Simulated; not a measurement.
**Field-gradient calculation, with input and output: LaW₁₁S₂₄ (charge −1) (part 1 of 2)**

- system: LaW₁₁S₂₄ (defect cell, 36 atoms in the cell, total charge −1)
- method: DFT, PBE, plane waves, PAW, no spin polarisation

The structure derives from an entry of the Crystallography Open Database. Figures and captions count atoms from 1; the log counts them from 0 in places.

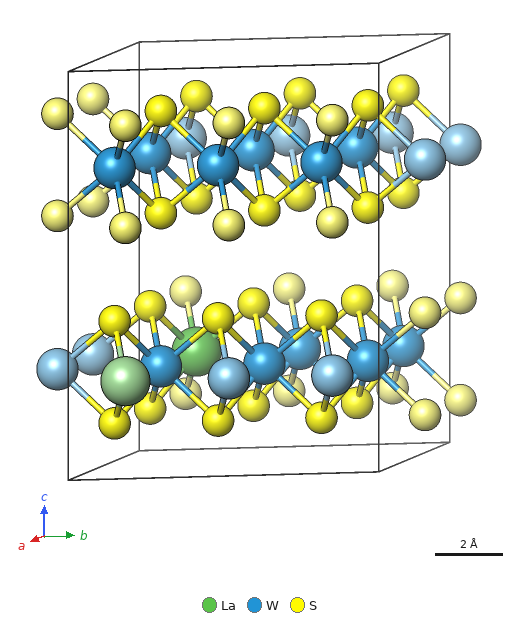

Fig. 1: The structure (ball-and-stick view of the cell of the calculation, seen slightly off an axis; neighbours outside the cell are drawn fainter). An atom can appear more than once, as a periodic image. Near neighbours in the periodic cell (some may lie outside the picture): La has 6 S at 2.41 Å; W has 6 S at 2.41 Å; S has 3 W at 2.41 Å; S has 1 La at 2.41 Å and 2 W at 2.41 Å.

## Input file
```yaml
crystal:
  lattice:
    - [6.36, 0.0, 0.0]
    - [-4.77, 8.261882352, 0.0]
    - [0.0, 0.0, 12.5]
  atoms:
    - { symbol: La, position: [0.1666666666, 0.2222222222, 0.25] }
    - { symbol: W, position: [0.1666666666, 0.5555555556, 0.25] }
    - { symbol: W, position: [0.1666666666, 0.8888888889, 0.25] }
    - { symbol: W, position: [0.6666666666, 0.2222222222, 0.25] }
    - { symbol: W, position: [0.6666666666, 0.5555555556, 0.25] }
    - { symbol: W, position: [0.6666666666, 0.8888888889, 0.25] }
    - { symbol: W, position: [0.3333333334, 0.1111111111, 0.75] }
    - { symbol: W, position: [0.3333333334, 0.4444444444, 0.75] }
    - { symbol: W, position: [0.3333333334, 0.7777777778, 0.75] }
    - { symbol: W, position: [0.8333333334, 0.1111111111, 0.75] }
    - { symbol: W, position: [0.8333333334, 0.4444444444, 0.75] }
    - { symbol: W, position: [0.8333333334, 0.7777777778, 0.75] }
    - { symbol: S, position: [0.1666666666, 0.2222222222, 0.625] }
    - { symbol: S, position: [0.1666666666, 0.5555555556, 0.625] }
    - { symbol: S, position: [0.1666666666, 0.8888888889, 0.625] }
    - { symbol: S, position: [0.6666666666, 0.2222222222, 0.625] }
    - { symbol: S, position: [0.6666666666, 0.5555555556, 0.625] }
    - { symbol: S, position: [0.6666666666, 0.8888888889, 0.625] }
    - { symbol: S, position: [0.3333333334, 0.1111111111, 0.125] }
    - { symbol: S, position: [0.3333333334, 0.4444444444, 0.125] }
    - { symbol: S, position: [0.3333333334, 0.7777777778, 0.125] }
    - { symbol: S, position: [0.8333333334, 0.1111111111, 0.125] }
    - { symbol: S, position: [0.8333333334, 0.4444444444, 0.125] }
    - { symbol: S, position: [0.8333333334, 0.7777777778, 0.125] }
    - { symbol: S, position: [0.1666666666, 0.2222222222, 0.875] }
    - { symbol: S, position: [0.1666666666, 0.5555555556, 0.875] }
    - { symbol: S, position: [0.1666666666, 0.8888888889, 0.875] }
    - { symbol: S, position: [0.6666666666, 0.2222222222, 0.875] }
    - { symbol: S, position: [0.6666666666, 0.5555555556, 0.875] }
    - { symbol: S, position: [0.6666666666, 0.8888888889, 0.875] }
    - { symbol: S, position: [0.3333333334, 0.1111111111, 0.375] }
    - { symbol: S, position: [0.3333333334, 0.4444444444, 0.375] }
    - { symbol: S, position: [0.3333333334, 0.7777777778, 0.375] }
    - { symbol: S, position: [0.8333333334, 0.1111111111, 0.375] }
    - { symbol: S, position: [0.8333333334, 0.4444444444, 0.375] }
    - { symbol: S, position: [0.8333333334, 0.7777777778, 0.375] }
  symmetry: { detect: false }
total_charge: -1
kpoints:
  mp_grid: { grid: [4, 3, 2] }
scf:
  occupations: { method: fermi_dirac, width: 0.01 }
hamiltonian:
  xc: pbe
  pseudopotentials: { kind: paw }
output:
  forces: true
  stress: true
  populations: true
  efg:
    quadrupole_moments_barn: { La: 0.206, S: -0.0694 }
    contact_densities: true
basis:
  ecutwfc: "550 eV"
```

Launched with:
```bash
dft run input.yaml --threads 4 --pin off --max-ram 8192MiB --backend cpu --events-out ev --progress --plain --runs-dir out
```

## Log
```
La: projections on atomic orbitals take those of the free atom [Kr 4d10] 4f0 5s2 5p6 5d1 6s2, of charge +0.00 (hamiltonian.pseudopotentials.projection_atoms); the dataset's partial waves leave at most 1.9e-5 of an orbital's norm unspanned inside its sphere
La, W: output.efg is read without spin–orbit coupling, which moves field gradients at and beside such atoms by some per cent and up to a factor of two; PAW files take it under magnetization.noncollinear and magnetization.spin_orbit
Engine: dft, x86_64-unknown-linux-gnu
Pseudopotentials: kind: paw
Pseudopotential: La, paw, valence charge 11, recommended cutoff 420 eV (normal), La.paw
Pseudopotential: W, paw, valence charge 14, recommended cutoff 420 eV (normal), W.paw
Pseudopotential: S, paw, valence charge 6, recommended cutoff 420 eV (normal), S.paw
Functional definition: PBE
  parameter kappa = 0.804
  parameter beta = 0.06672455060314922
  exchange = pbe_x(kappa = kappa, mu = beta*pi^2/3)
  correlation = pbe_c(beta = beta)
Crystal: 36 atoms, lattice volume = 656.820 Å³
Basis set: ecut = 550 eV, 19217 PW (Γ), exchange–correlation on 100×150×192 points (8 copies of the dense FFT grid, shifted against one another)
Bands: 191, of which v1, the nominal top of the filled ones, is band 155 counted from 1 (154 counted from 0)
Symmetry: 1 space group operations
k-points: 14 of 24 (time reversal used)
Non-local potential: La, projectors of the file, l = 0: 3, l = 1: 2, l = 2: 2, l = 3: 3
Non-local potential: W, projectors of the file, l = 0: 3, l = 1: 2, l = 2: 2, l = 3: 1
Non-local potential: S, projectors of the file, l = 0: 2, l = 1: 2, l = 2: 2
PAW form: soft (Blöchl's): semilocal exchange-correlation on the pseudo side does not see the compensation charge
PAW one-centre angular grid: La, 590 points (default); XC on 64 Gauss nodes
PAW one-centre angular grid: W, 590 points (default); XC on 64 Gauss nodes
PAW one-centre angular grid: S, 110 points (default); XC on 64 Gauss nodes
Initial density: superposition of atomic densities (neutral atoms scaled as one to the charged cell's electrons: chi_scale 0, normalization atom), corrected by the library's trained network
Initial wavefunctions: pseudopotential atomic-orbital guess
Functional: x = pbe(κ = 0.804, μ = 0.2195149727645171), c = pbe(β = 0.06672455060314922)
SCF iter   1: F=—  HF=-142144.613506 eV  |F-HF|=—  |Δ(HF+E_count)|=         —  Δρ=1.01e-2  dr2=1.81e0  ethr=1.77e-3  ⟨swp⟩=6.3  Hψ=10517  notcnv=0  defer=225
preconditioner: auto → LDOS  [insulator: Δε(μ)=0.030 eV  Ē_g=8.578 eV  σ=0.010 eV  W_gap=0.64  n_scr=158 (ndim 8)  ℏωp=21.5 eV  f_vac=0.022  D(μ)=9.71/eV (n_scr^D=48)  ε∞_Penn≈7.3  β→1.0]
SCF iter   2: F=—  HF=-142146.356206 eV  |F-HF|=—  |Δ(HF+E_count)|=    1.74e0  Δρ=2.40e-2  dr2=1.57e1  ethr=5.84e-4  ⟨swp⟩=4.0  Hψ=6000  notcnv=0  defer=414  recentre
SCF iter   3: F=—  HF=-142144.412647 eV  |F-HF|=—  |Δ(HF+E_count)|=    1.94e0  Δρ=5.66e-3  dr2=6.71e-1  ethr=5.84e-4  ⟨swp⟩=4.6  Hψ=8247  notcnv=0  defer=386
SCF iter   4: F=—  HF=-142144.351260 eV  |F-HF|=—  |Δ(HF+E_count)|=   6.14e-2  Δρ=3.27e-3  dr2=2.41e-1  ethr=2.16e-4  ⟨swp⟩=4.2  Hψ=4373  notcnv=0  defer=389
SCF iter   5: F=—  HF=-142144.329165 eV  |F-HF|=—  |Δ(HF+E_count)|=   2.21e-2  Δρ=1.81e-3  dr2=6.40e-2  ethr=7.79e-5  ⟨swp⟩=3.4  Hψ=3687  notcnv=0  defer=401
SCF iter   6: F=—  HF=-142144.324154 eV  |F-HF|=—  |Δ(HF+E_count)|=   5.01e-3  Δρ=1.36e-3  dr2=3.25e-2  ethr=2.07e-5  ⟨swp⟩=3.1  Hψ=3420  notcnv=0  defer=403
SCF iter   7: F=—  HF=-142144.321892 eV  |F-HF|=—  |Δ(HF+E_count)|=   2.26e-3  Δρ=1.12e-3  dr2=1.96e-2  ethr=1.05e-5  ⟨swp⟩=3.0  Hψ=3477  notcnv=0  defer=402
SCF iter   8: F=—  HF=-142144.320310 eV  |F-HF|=—  |Δ(HF+E_count)|=   1.58e-3  Δρ=8.24e-4  dr2=1.07e-2  ethr=6.31e-6  ⟨swp⟩=2.2  Hψ=2879  notcnv=0  defer=402
SCF iter   9: F=—  HF=-142144.320010 eV  |F-HF|=—  |Δ(HF+E_count)|=   3.00e-4  Δρ=8.10e-4  dr2=1.51e-2  ethr=3.45e-6  ⟨swp⟩=3.4  Hψ=3662  notcnv=0  defer=402
SCF iter  10: F=—  HF=-142144.318180 eV  |F-HF|=—  |Δ(HF+E_count)|=   1.83e-3  Δρ=3.89e-4  dr2=1.66e-3  ethr=3.45e-6  ⟨swp⟩=3.2  Hψ=3621  notcnv=0  defer=402
SCF iter  11: F=—  HF=-142144.318064 eV  |F-HF|=—  |Δ(HF+E_count)|=   1.16e-4  Δρ=2.79e-4  dr2=1.27e-3  ethr=5.36e-7  ⟨swp⟩=2.1  Hψ=3865  notcnv=0  defer=402
SCF iter  12: F=—  HF=-142144.317994 eV  |F-HF|=—  |Δ(HF+E_count)|=   6.99e-5  Δρ=2.19e-4  dr2=7.27e-4  ethr=4.11e-7  ⟨swp⟩=2.0  Hψ=3361  notcnv=0  defer=402
SCF iter  13: F=—  HF=-142144.317944 eV  |F-HF|=—  |Δ(HF+E_count)|=   4.97e-5  Δρ=1.45e-4  dr2=3.16e-4  ethr=2.35e-7  ⟨swp⟩=2.0  Hψ=2856  notcnv=0  defer=402
SCF iter  14: F=—  HF=-142144.317941 eV  |F-HF|=—  |Δ(HF+E_count)|=   3.17e-6  Δρ=1.14e-4  dr2=2.79e-4  ethr=1.02e-7  ⟨swp⟩=2.0  Hψ=3345  notcnv=0  defer=402
SCF iter  15: F=—  HF=-142144.317919 eV  |F-HF|=—  |Δ(HF+E_count)|=   2.21e-5  Δρ=8.95e-5  dr2=1.39e-4  ethr=9.02e-8  ⟨swp⟩=2.0  Hψ=3321  notcnv=0  defer=402
SCF iter  16: F=—  HF=-142144.317898 eV  |F-HF|=—  |Δ(HF+E_count)|=   2.07e-5  Δρ=6.78e-5  dr2=6.47e-5  ethr=4.50e-8  ⟨swp⟩=2.0  Hψ=3317  notcnv=0  defer=402
SCF iter  17: F=—  HF=-142144.318502 eV  |F-HF|=—  |Δ(HF+E_count)|=   6.04e-4  Δρ=5.55e-5  dr2=4.14e-5  ethr=2.09e-8  ⟨swp⟩=1.0  Hψ=2674  notcnv=0  defer=402
SCF iter  18: F=—  HF=-142144.318501 eV  |F-HF|=—  |Δ(HF+E_count)|=   5.84e-7  Δρ=3.47e-5  dr2=1.87e-5  ethr=1.34e-8  ⟨swp⟩=2.0  Hψ=2687  notcnv=0  defer=402
SCF iter  19: F=—  HF=-142144.318501 eV  |F-HF|=—  |Δ(HF+E_count)|=   4.68e-8  Δρ=3.10e-5  dr2=1.88e-5  ethr=6.04e-9  ⟨swp⟩=2.0  Hψ=3371  notcnv=0  defer=402
SCF iter  20: F=—  HF=-142144.318500 eV  |F-HF|=—  |Δ(HF+E_count)|=   1.35e-6  Δρ=2.50e-5  dr2=8.53e-6  ethr=6.04e-9  ⟨swp⟩=2.0  Hψ=3269  notcnv=0  defer=402
SCF iter  21: F=—  HF=-142144.318499 eV  |F-HF|=—  |Δ(HF+E_count)|=   5.31e-7  Δρ=1.67e-5  dr2=4.72e-6  ethr=2.75e-9  ⟨swp⟩=2.0  Hψ=3006  notcnv=0  defer=402
SCF iter  22: F=—  HF=-142144.318499 eV  |F-HF|=—  |Δ(HF+E_count)|=   3.64e-7  Δρ=1.27e-5  dr2=2.49e-6  ethr=1.52e-9  ⟨swp⟩=2.0  Hψ=3210  notcnv=0  defer=402
SCF iter  23: F=—  HF=-142144.318499 eV  |F-HF|=—  |Δ(HF+E_count)|=   9.95e-8  Δρ=1.09e-5  dr2=1.85e-6  ethr=8.03e-10  ⟨swp⟩=2.0  Hψ=3311  notcnv=0  defer=402
SCF iter  24: F=—  HF=-142144.318499 eV  |F-HF|=—  |Δ(HF+E_count)|=   1.41e-7  Δρ=8.23e-6  dr2=9.47e-7  ethr=5.95e-10  ⟨swp⟩=2.0  Hψ=3312  notcnv=0  defer=402
SCF iter  25: F=—  HF=-142144.318499 eV  |F-HF|=—  |Δ(HF+E_count)|=   7.41e-8  Δρ=6.81e-6  dr2=6.47e-7  ethr=3.06e-10  ⟨swp⟩=2.0  Hψ=3306  notcnv=0  defer=402
SCF iter  26: F=—  HF=-142144.318499 eV  |F-HF|=—  |Δ(HF+E_count)|=   3.75e-8  Δρ=5.72e-6  dr2=4.35e-7  ethr=2.09e-10  ⟨swp⟩=2.0  Hψ=3213  notcnv=0  defer=402
SCF iter  27: F=—  HF=-142144.318499 eV  |F-HF|=—  |Δ(HF+E_count)|=   2.82e-8  Δρ=4.10e-6  dr2=2.68e-7  ethr=1.40e-10  ⟨swp⟩=2.0  Hψ=2739  notcnv=0  defer=402
SCF iter  28: F=—  HF=-142144.318499 eV  |F-HF|=—  |Δ(HF+E_count)|=   2.62e-8  Δρ=3.25e-6  dr2=1.55e-7  ethr=8.65e-11  ⟨swp⟩=2.0  Hψ=3379  notcnv=0  defer=402
SCF iter  29: F=-142144.318498 eV  HF=-142144.318499 eV  |F-HF|=4.97e-8  |Δ(HF+E_count)|=   1.89e-8  Δρ=2.36e-6  dr2=6.48e-8  ethr=3.23e-11  ⟨swp⟩=12.3  Hψ=10898  notcnv=0
SCF 1 converged in 29 iterations: F = -142144.318498 eV  dr2 = 6.48e-8
  greatest PAW one-centre occupation: 1.000 electrons in one spin orbital (limit 2), on the W atom at site 8 (counted from 0), in its partial waves of l = 0
```

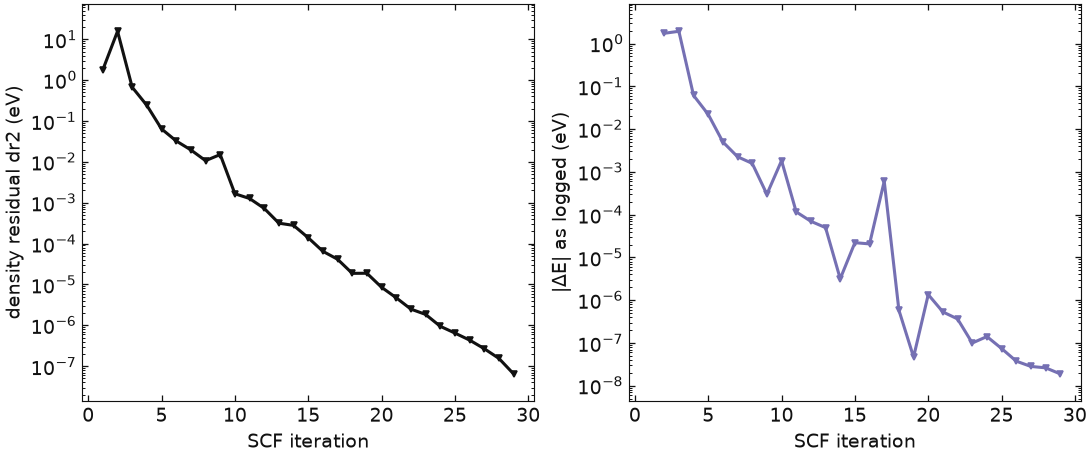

Fig. 2: Convergence of the self-consistent field: density residual dr2 and size of the energy change against the SCF iteration. The residual comes down, with one marked jump up, by a factor of about 9, at step 2.

```
SCF converged after 29 iterations
Free energy (F): -142144.318498 eV
Harris-Foulkes:  -142144.318499 eV  (|F-HF|=4.97e-8)
Internal energy: -142144.312356 eV  (E = F + TS)
E sigma→0 (E₀):  -142144.315427 eV
Entropy (-TS):   -0.006142 eV (-0.171 meV/atom)
Fermi energy:    11.389867 eV
--- Per-component energies (eV) ---
  E_band       = -2115.755495
  E_kinetic    = 7796.588570
  E_local      = -20859.001344  (includes V_loc(G=0)·N_el)
  E_nonlocal   = 790.105066
  E_hartree    = 8319.882861
  E_xc         = -5442.444205
  E_vxc        = -4921.041443  (∫ρ·V_xc dr)
  E_paw        = -114015.156297  (= ΣΔE_a)
  E_vpaw       = -1562.164389  (= ΣTr[D̂ρ^β])
  E_aug_tail   = -0.000220  (compensation charges beyond the density's cutoff)
  E_ewald      = -18734.286787
  E_smearing   = -0.006142  (= −TS)
  E_closure    = -0.000000  (closes the sum)
  E_deformation_potential = -17.655403  (in the stress; not in F)
  Σ components = -142144.318498   (vs F -142144.318498, Δ=0.00e0)
--- Forces (eV/Å), atoms counted from 1 ---
  atom   1  La     0.04695699     0.23032555     0.00000074
  atom   2  W     -0.61309074     0.59106135    -0.00000003
  atom   3  W      0.71987012    -0.56037416    -0.00000004
  atom   4  W      0.01872223    -0.36965847    -0.00000017
  atom   5  W      0.49012349     1.05068207    -0.00000004
  atom   6  W     -0.73490361    -0.84412903    -0.00000003
  atom   7  W      0.01624460     0.00579403    -0.00000069
  atom   8  W     -0.00022935     0.00360767    -0.00000075
  atom   9  W     -0.00179612    -0.00331358    -0.00000066
  atom  10  W     -0.01287781     0.00415560    -0.00000072
  atom  11  W      0.00017744     0.00251547    -0.00000063
  atom  12  W      0.00096555    -0.01405139    -0.00000065
  atom  13  S     -0.00093553    -0.00011327    -0.16168990
  atom  14  S      0.01113119    -0.00424592    -0.19297326
  atom  15  S      0.00611715     0.01438128    -0.19405558
  atom  16  S      0.00135505    -0.01925198    -0.19868215
  atom  17  S     -0.01333539    -0.00118572    -0.19363872
  atom  18  S     -0.00626836     0.01449065    -0.19934933
  atom  19  S      2.79567277    -1.65987608    -2.33959954
  atom  20  S     -0.00518621     3.18599183    -2.56918121
  atom  21  S     -0.00233052    -0.01651602     0.02651604
  atom  22  S     -2.78638294    -1.64002970    -2.35236424
  atom  23  S      0.03935835     0.06900277     0.14282503
  atom  24  S     -0.00425800     0.00909522     0.05270787
  atom  25  S     -0.00093554    -0.00011328     0.16169029
  atom  26  S      0.01113122    -0.00424591     0.19297360
  atom  27  S      0.00611717     0.01438129     0.19405593
  atom  28  S      0.00135505    -0.01925206     0.19868249
  atom  29  S     -0.01333542    -0.00118572     0.19363905
  atom  30  S     -0.00626837     0.01449066     0.19934968
  atom  31  S      2.79567285    -1.65987608     2.33959992
  atom  32  S     -0.00518617     3.18599186     2.56918164
  atom  33  S     -0.00233051    -0.01651602    -0.02651612
  atom  34  S     -2.78638298    -1.64002972     2.35236464
  atom  35  S      0.03935835     0.06900277    -0.14282512
  atom  36  S     -0.00425802     0.00909522    -0.05270796
  max |Σ_I F_I| component: 1.01e-4 eV/Å
--- Stress (GPa, compression-positive) ---
        8.487375       0.009962      -0.000000
        0.009962       8.807136      -0.000000
       -0.000000      -0.000000       7.542594
  P = ⅓ Tr σ = 8.2790 GPa (82.790 kbar)
--- PAW observables at the nuclei: V_zz in 10²¹ V/m², potentials from the cell's mean, atoms counted from 1 ---
  atom   1  La V_zz =   +17.648311   η = 0.6520   by run symmetry: not_imposed   C_q = +87.9073 MHz
            electrostatic potential = -9881.173645 V   contact ρ = 2247095.147552 e/Å³
  atom   2  W  V_zz =   +14.342469   η = 0.7543   by run symmetry: not_imposed
            electrostatic potential = -14806.086767 V   contact ρ = 8821990.344299 e/Å³
  atom   3  W  V_zz =   -12.245368   η = 0.9742   by run symmetry: not_imposed
            electrostatic potential = -14806.078527 V   contact ρ = 8821989.656887 e/Å³
  atom   4  W  V_zz =   +15.009037   η = 0.3042   by run symmetry: not_imposed
            electrostatic potential = -14806.164759 V   contact ρ = 8821990.763521 e/Å³
  atom   5  W  V_zz =   +12.023111   η = 0.9896   by run symmetry: not_imposed
            electrostatic potential = -14806.055713 V   contact ρ = 8821988.336646 e/Å³
  atom   6  W  V_zz =   +12.046768   η = 0.9046   by run symmetry: not_imposed
            electrostatic potential = -14806.033940 V   contact ρ = 8821990.137594 e/Å³
  atom   7  W  V_zz =   -18.092812   η = 0.0047   by run symmetry: not_imposed
            electrostatic potential = -14805.136284 V   contact ρ = 8821987.088169 e/Å³
  atom   8  W  V_zz =   -18.101887   η = 0.0026   by run symmetry: not_imposed
            electrostatic potential = -14805.134669 V   contact ρ = 8821987.038701 e/Å³
  atom   9  W  V_zz =   -17.872657   η = 0.0058   by run symmetry: not_imposed
            electrostatic potential = -14805.133224 V   contact ρ = 8821987.007549 e/Å³
  atom  10  W  V_zz =   -18.186537   η = 0.0026   by run symmetry: not_imposed
            electrostatic potential = -14805.140010 V   contact ρ = 8821987.043377 e/Å³
  atom  11  W  V_zz =   -17.940620   η = 0.0105   by run symmetry: not_imposed
            electrostatic potential = -14805.145370 V   contact ρ = 8821987.155533 e/Å³
  atom  12  W  V_zz =   -17.890155   η = 0.0067   by run symmetry: not_imposed
            electrostatic potential = -14805.140299 V   contact ρ = 8821986.960452 e/Å³
  atom  13  S  V_zz =    -4.901205   η = 0.0038   by run symmetry: not_imposed   C_q = +8.2246 MHz
            electrostatic potential = -1637.832398 V   contact ρ = 19770.909153 e/Å³
  atom  14  S  V_zz =    -4.697035   η = 0.0037   by run symmetry: not_imposed   C_q = +7.8820 MHz
            electrostatic potential = -1637.813021 V   contact ρ = 19770.916064 e/Å³
  atom  15  S  V_zz =    -4.676270   η = 0.0037   by run symmetry: not_imposed   C_q = +7.8472 MHz
            electrostatic potential = -1637.810788 V   contact ρ = 19770.907626 e/Å³
  atom  16  S  V_zz =    -4.688576   η = 0.0037   by run symmetry: not_imposed   C_q = +7.8678 MHz
            electrostatic potential = -1637.816016 V   contact ρ = 19770.956283 e/Å³
  atom  17  S  V_zz =    -4.699018   η = 0.0041   by run symmetry: not_imposed   C_q = +7.8853 MHz
            electrostatic potential = -1637.813609 V   contact ρ = 19770.905254 e/Å³
  atom  18  S  V_zz =    -4.686100   η = 0.0061   by run symmetry: not_imposed   C_q = +7.8637 MHz
            electrostatic potential = -1637.812151 V   contact ρ = 19770.927667 e/Å³
  atom  19  S  V_zz =    -6.483457   η = 0.5159   by run symmetry: not_imposed   C_q = +10.8798 MHz
            electrostatic potential = -1639.203303 V   contact ρ = 19769.963311 e/Å³
  atom  20  S  V_zz =    -8.673245   η = 0.3590   by run symmetry: not_imposed   C_q = +14.5544 MHz
            electrostatic potential = -1639.307401 V   contact ρ = 19769.592290 e/Å³
  atom  21  S  V_zz =    -4.367115   η = 0.0419   by run symmetry: not_imposed   C_q = +7.3284 MHz
            electrostatic potential = -1638.613905 V   contact ρ = 19770.230892 e/Å³
  atom  22  S  V_zz =    -6.707239   η = 0.5099   by run symmetry: not_imposed   C_q = +11.2553 MHz
            electrostatic potential = -1639.213998 V   contact ρ = 19769.950653 e/Å³
  atom  23  S  V_zz =    -4.060319   η = 0.0092   by run symmetry: not_imposed   C_q = +6.8136 MHz
            electrostatic potential = -1638.497525 V   contact ρ = 19770.036043 e/Å³
  atom  24  S  V_zz =    -4.072205   η = 0.0905   by run symmetry: not_imposed   C_q = +6.8335 MHz
            electrostatic potential = -1638.544023 V   contact ρ = 19770.085563 e/Å³
  atom  25  S  V_zz =    -4.901208   η = 0.0038   by run symmetry: not_imposed   C_q = +8.2246 MHz
            electrostatic potential = -1637.832378 V   contact ρ = 19770.909152 e/Å³
  atom  26  S  V_zz =    -4.697038   η = 0.0037   by run symmetry: not_imposed   C_q = +7.8820 MHz
            electrostatic potential = -1637.813004 V   contact ρ = 19770.916064 e/Å³
  atom  27  S  V_zz =    -4.676273   η = 0.0037   by run symmetry: not_imposed   C_q = +7.8472 MHz
            electrostatic potential = -1637.810772 V   contact ρ = 19770.907627 e/Å³
  atom  28  S  V_zz =    -4.688579   η = 0.0037   by run symmetry: not_imposed   C_q = +7.8678 MHz
            electrostatic potential = -1637.816000 V   contact ρ = 19770.956284 e/Å³
```

Timing: the run behind this (36 atoms in its input) took 1.9 min on 4 threads of AMD EPYC 9B14 (Zen 4), with a peak memory of 4.5 GiB. The host was shared, so the time is rough. The program was a development build.
